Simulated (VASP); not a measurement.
## Native point defects of Te2Mo

Wanted: a map of the native defects of Te2Mo, all in one supercell and at one level. The start is a cell from a database of measured crystal structures.

Method: LDA, no spin polarisation; plane waves and PAW (Te, Mo), in the first sound run; inputs show where later runs differ, in VASP 6.6.1.

Experimental background.

“MBE growth of 2H-MoTe2 and 1T'-MoTe2 on 3D substrates” (2017, arxiv:1705.00651) quotes from earlier work for MoTe2, 2H (bulk crystal, literature): lattice constant a 3.52085 Å [literature value quoted for comparison]; lattice constant c 13.9664 Å [literature value quoted for comparison].

For MoTe2, 2H (alpha) (um-thick flakes cleaved in ultrahigh vacuum, 77 K), “Surface transport and band gap structure of exfoliated 2H-MoTe2 crystals” (2014, arxiv:1407.1219) gives, by scanning tunneling spectroscopy: band gap (smallest (indirect) quasiparticle gap from STS band onsets) 0.96 ± 0.02 eV [Surface tunneling gap from averaged dI/dV curve, with band onsets linearly extrapolated …].

## 1. The host crystal

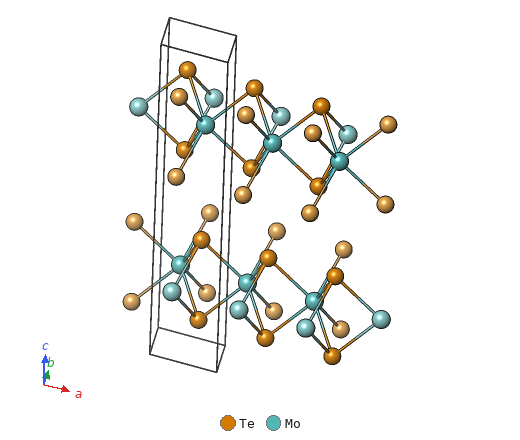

Start, viewed slightly off an axis; tellurium orange, molybdenum teal. 3×1×1 cells are drawn. Some periodic images of atoms are drawn too.

Coordinates:

```cif
data_structure
_symmetry_space_group_name_H-M 'P6_3/mmc'
_symmetry_Int_Tables_number 194
_cell_length_a 3.5182
_cell_length_b 3.5182
_cell_length_c 13.9736
_cell_angle_alpha 90.000
_cell_angle_beta 90.000
_cell_angle_gamma 120.000
_cell_volume 149.79
loop_
_atom_site_label
_atom_site_type_symbol
_atom_site_symmetry_multiplicity
_atom_site_Wyckoff_symbol
_atom_site_fract_x
_atom_site_fract_y
_atom_site_fract_z
_atom_site_occupancy
Te1 Te 4 f 0.66667 0.33333 0.37900 1
Mo1 Mo 2 c 0.66667 0.33333 0.75000 1
```

## 2. Relaxing the host crystal

First cell and atoms are relaxed at a raised cutoff, so that later runs start from this functional's own cell.

INCAR

```
SYSTEM = Te2Mo
PREC = Accurate
ENCUT = 350
EDIFF = 1E-06
NELM = 120
ISMEAR = 0
SIGMA = 0.05
LREAL = .FALSE.
ALGO = Normal
GGA = CA
NBANDS = 24
LASPH = .TRUE.
LORBIT = 11
LWAVE = .FALSE.
LCHARG = .FALSE.
KPAR = 8
IBRION = 2
NSW = 40
ISIF = 3
EDIFFG = -0.02
POTIM = 0.4
```

POSCAR

```
Te2Mo
1.0
    3.5182000000      0.0000000000      0.0000000000
   -1.7591000000      3.0468505756      0.0000000000
    0.0000000000      0.0000000000     13.9736000000
Te Mo
4 2
Direct
    0.6666666667      0.3333333333      0.3790000000
    0.3333333333      0.6666666667      0.8790000000
    0.6666666667      0.3333333333      0.1210000000
    0.3333333333      0.6666666667      0.6210000000
    0.6666666667      0.3333333333      0.7500000000
    0.3333333333      0.6666666667      0.2500000000
```

KPOINTS

```
Automatic mesh
0
Gamma
6 6 2
0 0 0
```

Potentials, in the order of the species: Te and Mo (LDA family, release 64).

Command:

```bash
> mpirun -np 8 vasp_std
```

What it wrote:

```text
[banner, memory and clock lines left out]
running    8 mpi-ranks, on    1 nodes
 distrk:  each k-point on    1 cores,    8 groups
 distr:  one band on    1 cores,    1 groups

 POSCAR found type information on POSCAR TeMo
 POSCAR found :  2 types and       6 ions
|                                                                             |
|           W    W    AA    RRRRR   N    N  II  N    N   GGGG   !!!           |
|           W    W   A  A   R    R  NN   N  II  NN   N  G    G  !!!           |
|           W    W  A    A  R    R  N N  N  II  N N  N  G       !!!           |
|           W WW W  AAAAAA  RRRRR   N  N N  II  N  N N  G  GGG   !            |
|           WW  WW  A    A  R   R   N   NN  II  N   NN  G    G                |
|           W    W  A    A  R    R  N    N  II  N    N   GGGG   !!!           |
|                                                                             |
|     For optimal performance we recommend to set                             |
|       NCORE = 2 up to number-of-cores-per-socket                            |
|     NCORE specifies how many cores store one orbital (NPAR=cpu/NCORE).      |
|     This setting can greatly improve the performance of VASP for DFT.       |
|     The default, NCORE=1 might be grossly inefficient on modern             |
|     multi-core architectures or massively parallel machines. Do your        |
|     Unfortunately you need to use the default for GW and RPA                |
|     calculations (for HF NCORE is supported but not extensively tested      |
|     yet).                                                                   |
|                                                                             |

 LDA part: xc-table for (Slater(with rela. corr.)+CA(PZ))
 , standard interpolation
 POSCAR, INCAR and KPOINTS ok, starting setup
 FFT: planning ... GRIDC
 FFT: planning ... GRID_SOFT
 FFT: planning ... GRID
 WAVECAR not read
 entering main loop
       N       E                     dE             d eps       ncg     rms          rms(c)
DAV:   1     0.127783426851E+03    0.12778E+03   -0.11343E+04   672   0.912E+02
DAV:   2    -0.333841946229E+02   -0.16117E+03   -0.15465E+03   944   0.184E+02
DAV:   3    -0.425860267225E+02   -0.92018E+01   -0.91252E+01   872   0.469E+01
DAV:   4    -0.427956140968E+02   -0.20959E+00   -0.20913E+00   960   0.766E+00
DAV:   5    -0.427984227146E+02   -0.28086E-02   -0.28081E-02   872   0.809E-01    0.224E+01
DAV:   6    -0.418737015344E+02    0.92472E+00   -0.66486E+00   856   0.111E+01    0.934E+00
DAV:   7    -0.418661732716E+02    0.75283E-02   -0.77640E+00   832   0.124E+01    0.696E+00
DAV:   8    -0.413702778032E+02    0.49590E+00   -0.15712E+00   856   0.579E+00    0.258E+00
DAV:   9    -0.413582052651E+02    0.12073E-01   -0.25961E-01   936   0.233E+00    0.868E-01
DAV:  10    -0.413552954249E+02    0.29098E-02   -0.25837E-02   912   0.798E-01    0.310E-01
DAV:  11    -0.413552965747E+02   -0.11498E-05   -0.47296E-03   912   0.322E-01    0.153E-01
DAV:  12    -0.413550514991E+02    0.24508E-03   -0.13544E-03   920   0.172E-01    0.243E-02
DAV:  13    -0.413550486179E+02    0.28812E-05   -0.53778E-05   920   0.410E-02    0.214E-02
DAV:  14    -0.413550483469E+02    0.27103E-06   -0.55608E-06   872   0.109E-02
   1 F= -.41355048E+02 E0= -.41355048E+02  d E =-.413550E+02
 curvature:   0.00 expect dE= 0.000E+00 dE for cont linesearch  0.000E+00
 trial: gam= 0.00000 g(F)=  0.141E-01 g(S)=  0.180E+00 ort = 0.000E+00 (trialstep = 0.100E+01)
 search vector abs. value=  0.194E+00
 bond charge predicted
       N       E                     dE             d eps       ncg     rms          rms(c)
DAV:   1    -0.416005553752E+02   -0.24551E+00   -0.80168E+00   680   0.147E+01    0.578E+00
DAV:   2    -0.414106472342E+02    0.18991E+00   -0.44631E-01   712   0.351E+00    0.196E+00
DAV:   3    -0.413501920245E+02    0.60455E-01   -0.20724E-01   896   0.199E+00    0.159E+00
DAV:   4    -0.413355414778E+02    0.14651E-01   -0.43596E-02   864   0.103E+00    0.684E-01
DAV:   5    -0.413305945784E+02    0.49469E-02   -0.94568E-03   776   0.439E-01    0.425E-01
DAV:   6    -0.413300176135E+02    0.57696E-03   -0.11896E-03   960   0.167E-01    0.206E-01
DAV:   7    -0.413295951767E+02    0.42244E-03   -0.20846E-03   856   0.213E-01    0.516E-02
DAV:   8    -0.413295998215E+02   -0.46448E-05   -0.95552E-05   800   0.540E-02    0.275E-02
DAV:   9    -0.413295986009E+02    0.12206E-05   -0.11789E-05   872   0.158E-02    0.180E-02
DAV:  10    -0.413295979517E+02    0.64923E-06   -0.13829E-06   400   0.583E-03
   2 F= -.41329598E+02 E0= -.41329598E+02  d E =0.254504E-01
[... from here on, the cycles between the ionic steps are left out ...]
   3 F= -.41399873E+02 E0= -.41399873E+02  d E =-.448251E-01
   4 F= -.41404816E+02 E0= -.41404816E+02  d E =-.494235E-02
   5 F= -.41405619E+02 E0= -.41405619E+02  d E =-.574603E-02
   6 F= -.41406260E+02 E0= -.41406260E+02  d E =-.640901E-03
   7 F= -.41407728E+02 E0= -.41407728E+02  d E =-.210886E-02
   8 F= -.41408419E+02 E0= -.41408419E+02  d E =-.279908E-02
   9 F= -.41408630E+02 E0= -.41408630E+02  d E =-.211648E-03
  10 F= -.41408943E+02 E0= -.41408943E+02  d E =-.524455E-03
  11 F= -.41408949E+02 E0= -.41408949E+02  d E =-.529989E-03
  12 F= -.41408947E+02 E0= -.41408947E+02  d E =-.528618E-03
  13 F= -.41408991E+02 E0= -.41408991E+02  d E =-.436195E-04
 ZBRENT: can't locate minimum, use default step
 trial-energy change:   -0.000044  1 .order   -0.000042   -0.000043   -0.000040
 step:   0.5893(harm=  1.7142)  dis= 0.00145  next Energy=   -41.409200 (dE=-0.253E-03)
 bond charge predicted
       N       E                     dE             d eps       ncg     rms          rms(c)
DAV:   1    -0.414092118755E+02   -0.22104E-03   -0.84391E-03   672   0.422E-01    0.904E-02
DAV:   2    -0.414091327336E+02    0.79142E-04   -0.60773E-04   712   0.128E-01    0.539E-02
DAV:   3    -0.414091038950E+02    0.28839E-04   -0.84968E-05   880   0.463E-02    0.201E-02
DAV:   4    -0.414090897832E+02    0.14112E-04   -0.67537E-05   688   0.351E-02    0.284E-02
DAV:   5    -0.414090895936E+02    0.18963E-06   -0.23609E-06   528   0.866E-03
  14 F= -.41409090E+02 E0= -.41409090E+02  d E =-.142412E-03
 curvature:  -1.62 expect dE=-0.687E-04 dE for cont linesearch -0.314E-04
 trial: gam=-0.22773 g(F)=  0.630E-06 g(S)=  0.417E-04 ort = 0.149E-03 (trialstep = 0.236E+00)
 search vector abs. value=  0.341E-04
 reached required accuracy - stopping structural energy minimisation
```

Run time: 68 s. Hardware: 8 MPI ranks of Intel Xeon Platinum 8375C at 2.90GHz (Ice Lake), shared host; peak memory 1.7 GiB.

The logs omit lines about the potential files and the build; timing stands in the text.

From OUTCAR (step 2):

```text
ion  position               nearest neighbor table
   1  0.667  0.333  0.379-   6 2.72   6 2.72   6 2.72   3 3.61
   2  0.333  0.667  0.879-   5 2.72   5 2.72   5 2.72   4 3.61
   3  0.667  0.333  0.121-   6 2.72   6 2.72   6 2.72   1 3.61
   4  0.333  0.667  0.621-   5 2.72   5 2.72   5 2.72   2 3.61
   5  0.667  0.333  0.750-   2 2.72   4 2.72   2 2.72   4 2.72   2 2.72   4 2.72
   6  0.333  0.667  0.250-   1 2.72   3 2.72   1 2.72   3 2.72   1 2.72   3 2.72

  LATTYP: Found a hexagonal cell.
 ALAT       =     3.5182000000
 C/A-ratio  =     3.9718037633

 Subroutine GETGRP returns: Found 24 space group operations
 (whereof 12 operations were pure point group operations)

The static configuration has the point symmetry D_3d.
 The point group associated with its full space group is D_6h.

 Found     14 irreducible k-points:

   k-points           NKPTS =     14   k-points in BZ     NKDIM =     14   number of bands    NBANDS=     24

   dimension x,y,z NGX =    24 NGY =   24 NGZ =   90
   dimension x,y,z NGXF=    48 NGYF=   48 NGZF=  180

   ENCUT  =  350.0 eV  25.72 Ry    5.07 a.u.   5.37  5.37 21.32*2*pi/ulx,y,z

   NELECT =      36.0000    total number of electrons

 k-points in reciprocal lattice and weights: Automatic mesh
   0.00000000  0.00000000  0.00000000       0.014
   0.16666667  0.00000000  0.00000000       0.083
   0.33333333  0.00000000  0.00000000       0.083
   0.50000000  0.00000000  0.00000000       0.042
   0.16666667  0.16666667  0.00000000       0.083
   0.33333333  0.16666667  0.00000000       0.167
   0.33333333  0.33333333  0.00000000       0.028
   0.00000000  0.00000000  0.50000000       0.014
   0.16666667  0.00000000  0.50000000       0.083
[...]
0.33333333  0.16666667  0.50000000       0.167
   0.33333333  0.33333333  0.50000000       0.028

 average (electrostatic) potential at core
       1 -87.6210       2 -87.6210       3 -87.6210       4 -87.6210       5 -36.0454
       6 -36.0454

 E-fermi :   7.6380

 k-point     1 :       0.0000    0.0000    0.0000
  band No.  band energies     occupation
    ...
     14       6.3275      2.00000
     15       6.3690      2.00000
     16       6.3690      2.00000
     17       7.2156      2.00000
     18       7.4154      2.00000
     19      10.4425      0.00000
     20      10.4425      0.00000
     21      10.6100      0.00000
     22      10.6100      0.00000
     23      10.6575      0.00000
    ...

 k-point     2 :       0.1667    0.0000    0.0000
  band No.  band energies     occupation
    ...
     14       5.9184      2.00000
     15       6.1524      2.00000
     16       6.2705      2.00000
     17       6.9340      2.00000
     18       7.2123      2.00000
     19       9.2764      0.00000
     20       9.5443      0.00000
     21       9.5667      0.00000
     22       9.8371      0.00000
     23       9.8608      0.00000
    ...

 k-point     3 :       0.3333    0.0000    0.0000
  band No.  band energies     occupation
    ...
     14       5.9881      2.00000
     15       6.0743      2.00000
     16       6.2545      2.00000
     17       6.5112      2.00000
     18       6.6888      2.00000
     19       8.5025      0.00000
     20       8.9293      0.00000
     21       9.1557      0.00000
     22       9.2234      0.00000
     23       9.6131      0.00000
    ...

  Total        0.0374077      0.0374077      0.0607539     -0.0000000      0.0000000     -0.0000000
  in kB        0.4191842      0.4191842      0.6807973     -0.0000000      0.0000000     -0.0000000
  external PRESSURE =       0.5063886 kB  Pullay stress =       0.0000000 kB

  energy-cutoff  :      350.00
  volume of cell :      142.98
      direct lattice vectors                 reciprocal lattice vectors
     3.470236655  0.000000000  0.000000000     0.288164785  0.166372016 -0.000000000
    -1.735118327  3.005313100 -0.000000000    -0.000000000  0.332744033 -0.000000000
     0.000000000  0.000000000 13.709380532    -0.000000000  0.000000000  0.072942756

 POSITION                                       TOTAL-FORCE (eV/Angst)
 -----------------------------------------------------------------------------------
      1.73512      1.00177      5.22362        -0.000000      0.000000     -0.002019
     -0.00000      2.00354     12.07831        -0.000000      0.000000     -0.002019
      1.73512      1.00177      1.63107         0.000000      0.000000      0.002019
     -0.00000      2.00354      8.48576         0.000000     -0.000000      0.002019
      1.73512      1.00177     10.28204        -0.000000      0.000000      0.000000
     -0.00000      2.00354      3.42735         0.000000     -0.000000      0.000000
 -----------------------------------------------------------------------------------
    total drift:                               -0.000000      0.000000     -0.000000

  FREE ENERGIE OF THE ION-ELECTRON SYSTEM (eV)
  ---------------------------------------------------
  free  energy   TOTEN  =       -41.4090895936 eV

  energy  without entropy=      -41.4090895936  energy(sigma->0) =      -41.40908959

 reached required accuracy - stopping structural energy minimisation

 total charge
# of ion       s       p       d       tot
------------------------------------------
    1        1.392   1.995   0.073   3.460
    2        1.392   1.995   0.073   3.460
    3        1.392   1.995   0.073   3.460
    4        1.392   1.995   0.073   3.460
    5        0.372   0.461   4.436   5.269
    6        0.372   0.461   4.436   5.269
--------------------------------------------------
tot          6.314   8.900   9.164  24.378

[... 3 further parts left out ...]
```

CONTCAR:

```
Te2Mo
   1.00000000000000
     3.4702366548738954    0.0000000000000000    0.0000000000000000
    -1.7351183274369477    3.0053131002700848   -0.0000000000000000
     0.0000000000000000    0.0000000000000000   13.7093805324954285
  Te              Mo
     4     2
Direct
     0.6666666667000030    0.3333333332999970    0.3810253350039052
     0.3333333332999970    0.6666666667000030    0.8810253350039051
     0.6666666667000030    0.3333333332999970    0.1189746649960949
     0.3333333332999970    0.6666666667000030    0.6189746649960949
     0.6666666667000030    0.3333333332999970    0.7500000000000000
     0.3333333332999970    0.6666666667000030    0.2500000000000000
```

This run has no spin polarisation, although Mo can carry a moment. The gap is read on the k-mesh alone, so it is an upper bound where the band edges lie off the mesh. The data set Mo keeps the semicore shell frozen, which is cheaper and a little less accurate. The run keeps the 24 symmetry operations of its start, so it cannot find a distortion of lower symmetry.

Step by step:

| step | energy less that of the first step (eV) | largest force (eV/Å) | pressure (GPa) | volume (Å³) |
| --- | --- | --- | --- | --- |
| 1 | 0.0000 | 0.3024 | -3.26 | 149.79 |
| 2 | 0.0254 | 0.7795 | 4.30 | 141.14 |
| 3 | -0.0448 | 0.1531 | -0.16 | 145.85 |
| 4 | -0.0498 | 0.0833 | -0.09 | 145.23 |
| 5 | -0.0506 | 0.0428 | -0.06 | 144.86 |
| 6 | -0.0512 | 0.0448 | -0.02 | 144.65 |
| 7 | -0.0527 | 0.0517 | 0.12 | 144.04 |
| 8 | -0.0534 | 0.0640 | 0.43 | 142.80 |
| 9 | -0.0536 | 0.0511 | 0.37 | 142.80 |
| 10 | -0.0539 | 0.0126 | 0.18 | 142.78 |
| 11 | -0.0539 | 0.0060 | 0.14 | 142.78 |
| 12 | -0.0539 | 0.0042 | 0.13 | 142.78 |
| 13 | -0.0539 | 0.0028 | 0.11 | 142.83 |
| 14 | -0.0540 | 0.0020 | 0.05 | 142.98 |

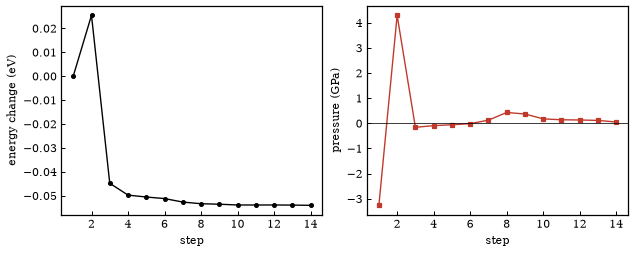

Energy and pressure along the relaxation.

| conventional cell, symmetrised | before | after | change |
| --- | --- | --- | --- |
| a (Å) | 3.518 | 3.470 | -1.4 % |
| b (Å) | 3.518 | 3.470 | -1.4 % |
| c (Å) | 13.974 | 13.709 | -1.9 % |
| volume (Å³/atom) | 24.96 | 23.83 | -4.5 % |

The atoms that moved most (Å, as changes of fractional coordinates times the final cell):

| atom | dx | dy | dz | length |
| --- | --- | --- | --- | --- |
| Te3 | 0.000 | 0.000 | -0.028 | 0.028 |
| Te1 | 0.000 | 0.000 | 0.028 | 0.028 |
| Te2 | 0.000 | 0.000 | 0.028 | 0.028 |
| Te4 | 0.000 | 0.000 | -0.028 | 0.028 |

Final coordinates:

```cif
data_structure
_symmetry_space_group_name_H-M 'P 1'
_symmetry_Int_Tables_number 1
_cell_length_a 3.4702
_cell_length_b 3.4702
_cell_length_c 13.7094
_cell_angle_alpha 90.000
_cell_angle_beta 90.000
_cell_angle_gamma 120.000
_cell_volume 142.98
loop_
_atom_site_label
_atom_site_type_symbol
_atom_site_fract_x
_atom_site_fract_y
_atom_site_fract_z
_atom_site_occupancy
Te1 Te 0.66667 0.33333 0.38103 1
Te2 Te 0.33333 0.66667 0.88103 1
Te3 Te 0.66667 0.33333 0.11897 1
Te4 Te 0.33333 0.66667 0.61897 1
Mo5 Mo 0.66667 0.33333 0.75000 1
Mo6 Mo 0.33333 0.66667 0.25000 1
```

A gap read on the k-mesh alone can miss the band edges.

This step gave:

```
electronic cycles              : 94
electrons                      : 36
free energy (TOTEN)            : -41.41 eV
Fermi energy                   : 7.638 eV
metallic                       : no
gap on the k-mesh              : 0.7531 eV
least direct gap on the k-mesh : 1.095 eV
```

The run ended after 14 ionic steps, 0.054 eV below its first step, once forces and stress met EDIFFG = -0.02.

(Part 1 of 13 ends here.)

[Lines on the potential files, build, host, timing and source positions are cut from VASP's logs without a mark.]

[Logs are printed without paths, hosts, clocks, repeated set-up lines and the standing remarks that a program may print on its own settings, such as how far it seeks lower states.]

[Hosts, paths, dates, database ids (printed as entryN), source tags and the programs' standing remarks are cut or masked in the printed files.]

[Runs that stopped without an error message from VASP are left out.]

[In band tables of VASP the shares of atoms and orbitals are scaled to a sum of 1 inside the atoms' spheres.]
